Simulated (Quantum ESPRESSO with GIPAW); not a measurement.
# Reading a static ¹³C powder pattern: C₆H₁₂N₃P

C₆H₁₂N₃P in the trigonal space group R3m. The magnetic shielding tensors come from a GIPAW calculation (PBE, Quantum ESPRESSO), after the atoms had been relaxed with PBE-D3(BJ) in the given cell. The plot shows what one of the C sites, C(2), would give in a powder that doesn't spin, from the shielding tensor alone; couplings to other nuclei are left out, and 0.67 ppm of broadening is added. No reference line is used, so all values count from the isotropic shift.

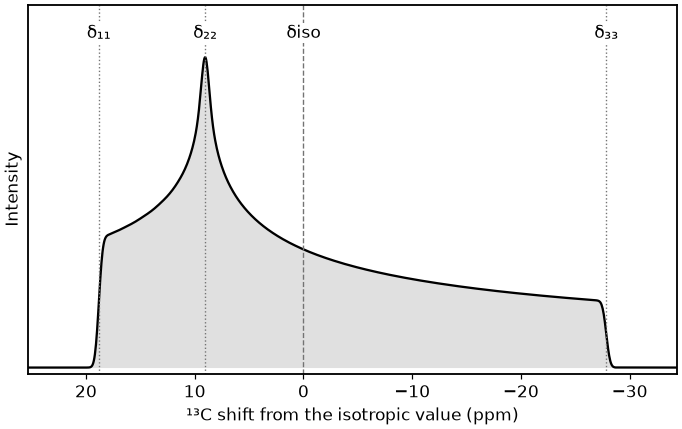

C(2) has one N, two H and one P at 1.10 to 1.89 Å. The pattern begins at δ₁₁ = 18.8 ppm, peaks at δ₂₂ = 9.0 ppm and ends at δ₃₃ = −27.9 ppm: the shifts with the field along each of the tensor's own axes. The span is 46.7 ppm and the skew 0.58. Fast spinning at the magic angle would gather all this into one line at zero, the mean of the three.

Measured cost of this study's runs, whether or not they are used above (PBE, PH12C6N3, 22 atoms, k-mesh 4×4×4, cutoff 55 Ry), all on 4 MPI ranks of Arm Neoverse V1, shared host:

| program | run | wall time |
| --- | --- | --- |
| Quantum ESPRESSO's pw.x | SCF | 49 s |
| Quantum ESPRESSO's gipaw.x | NMR shieldings | 11 min |

Each time is that of one step. Some steps read the files of earlier runs, which need not all be listed here.

[This study's Quantum ESPRESSO runs used a patched development version (8.0dev).]
